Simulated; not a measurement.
# HgS, mode at q = (0, 0, -0.5) of 129.5i cm⁻¹, pattern of space group no. 12: energy from the parent against largest atomic shift, fitted and tested on a withheld row

System: HgS, mode at q = (0, 0, -0.5) of 129.5i cm⁻¹, pattern of space group no. 12, 2 Hg and 2 S in the cell. Cell as run: a = 3.855, b = 3.855, c = 6.678 Å, angles 90.0, 73.2, 60.0°, 4 atoms. From the study “HgS (Fm-3m): following an unstable mode”.

Method: DFT PBEsol, scalar-relativistic, plane waves, PAW; PAW set soft_1. Settings shared by all rows: cutoff 420 eV, Methfessel-Paxton occupations, smearing width 0.2 eV. Each path keeps the symmetry of its pattern, so a lower phase may lie along a pattern not tried. Spin-orbit coupling is left out, which can matter for the heavy elements here.

The table, with one value held back:

```csv
largest atomic shift (Å),energy from the parent (meV/atom)
0,0.00
0.04,-0.73
0.08,-2.92
0.14,-8.47
0.22,-16.94
0.32,?
0.45,-1.90
0.6,69.65
```

Fit the rows given and predict the energy from the parent at largest atomic shift = 0.32 Å.

**Law.** Measured from the parent, where it is zero, the energy is expanded in even powers of the amplitude, as for a mode whose two signs are alike. In symbols, E = c2 u² + c4 u⁴ + c6 u⁶, with energy from the parent in meV/atom.

**Fit.** Least squares on 6 rows gives c2 = -486.339, c4 = 2955.75 and c6 = -2964.98.

```csv
largest atomic shift (Å),computed,fit,computed − fit
0.04,-0.73,-0.771,0.041
0.08,-2.92,-2.992,0.072
0.14,-8.47,-8.419,-0.051
0.22,-16.94,-16.951,0.011
0.45,-1.90,-1.900,0.000
0.6,69.65,69.649,0.001
```

The quadratic term is negative, so the parent is unstable along this mode; the fit's minimum lies at u = 0.31 Å, 22.1 meV/atom down.

**Prediction.** At largest atomic shift = 0.32 Å the law predicts -21.991 meV/atom. The computed value is -20.85 meV/atom, 1.141 above the prediction (5.2 % of it). The row lies between fitted rows, so this is an interpolation. The miss is 29 times the rms residual of the fit, 0.040.

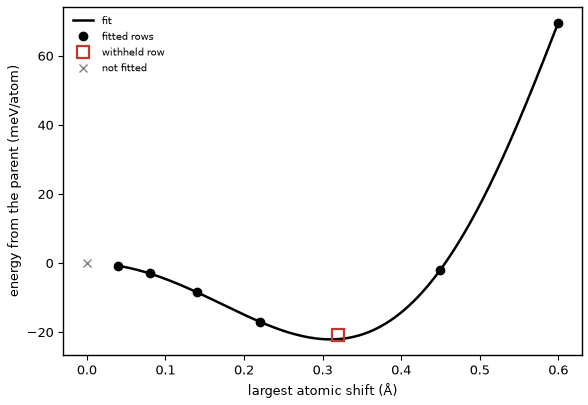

The rows, the fitted law and the withheld row.

Measured cost of this study's runs, whether or not they are used above (PBEsol, HgS, cutoff 420 eV), all on 4 threads of Arm Neoverse V1, shared host:

| run | atoms | k-mesh | q-mesh | runs | wall time |
| --- | --- | --- | --- | --- | --- |
| SCF | 2 | 6×6×6 | – | 1 | 1 s |
| cell relaxation | 2 | 14×14×14 | – | 1 | 6.5 s |
| cell relaxation | 2 | 16×16×16 | – | 1 | 5.9 s |
| DFPT phonons | 2 | 16×16×16 | – | 1 | 18 s |
| DFPT phonons | 2 | 16×16×16 | 4×4×4 | 3 | 9.8 to 10 min each |
| SCF | 2 | 16×16×16 | – | 2 | 1.8 to 2 s each |
| SCF | 4 | 15×15×15 | – | 16 | 10 to 31 s each |
| cell relaxation | 4 | 15×15×15 | – | 1 | 7.5 min |
| cell relaxation | 4 | 8×8×4 | – | 1 | 9.9 s |
| DFPT phonons and Raman tensors | 4 | 8×8×4 | – | 1 | 14 min |

[Logs are printed without paths, hosts, clocks, repeated set-up lines and the standing remarks that a program may print on its own settings, such as how far it seeks lower states.]

[Hosts, paths, dates, database ids (printed as entryN), source tags and the programs' standing remarks are cut or masked in the printed files.]
